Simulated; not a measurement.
# LiHg: phonons at three volumes

LiHg (space group Pm3̄m, No. 221); a = 3.257 Å. Phonons computed with PBEsol in the unnamed code at this volume V and at 0.97 and 1.03 V.

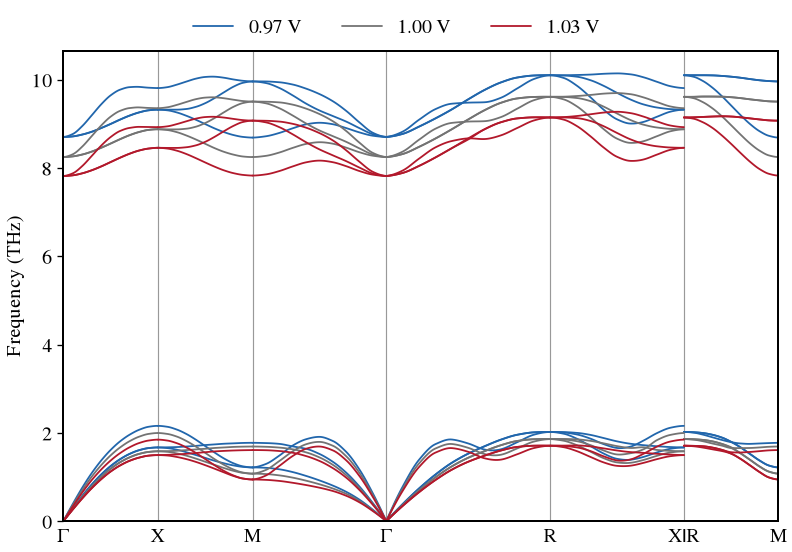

From 97 to 103 % of the volume the highest frequency goes from 10.14 THz to 9.27 THz. Every branch softens as the crystal expands.

Wall times in the study that this comes from, which may hold more runs than are used here (unnamed code, PBEsol, LiHg, 2 atoms, cutoff 420 eV), all on 4 threads of Arm Neoverse V2, shared host:

| run | k-mesh | q-mesh | runs | wall time |
| --- | --- | --- | --- | --- |
| SCF | 6×6×6 | – | 1 | 0.37 s |
| cell relaxation | 12×12×12 | – | 2 | 2 to 2.8 s each |
| DFPT phonons | 12×12×12 | – | 1 | 6 s |
| DFPT phonons | 12×12×12 | 4×4×4 | 3 | 2.8 to 2.9 min each |
| SCF | 12×12×12 | – | 2 | 0.71 to 0.73 s each |
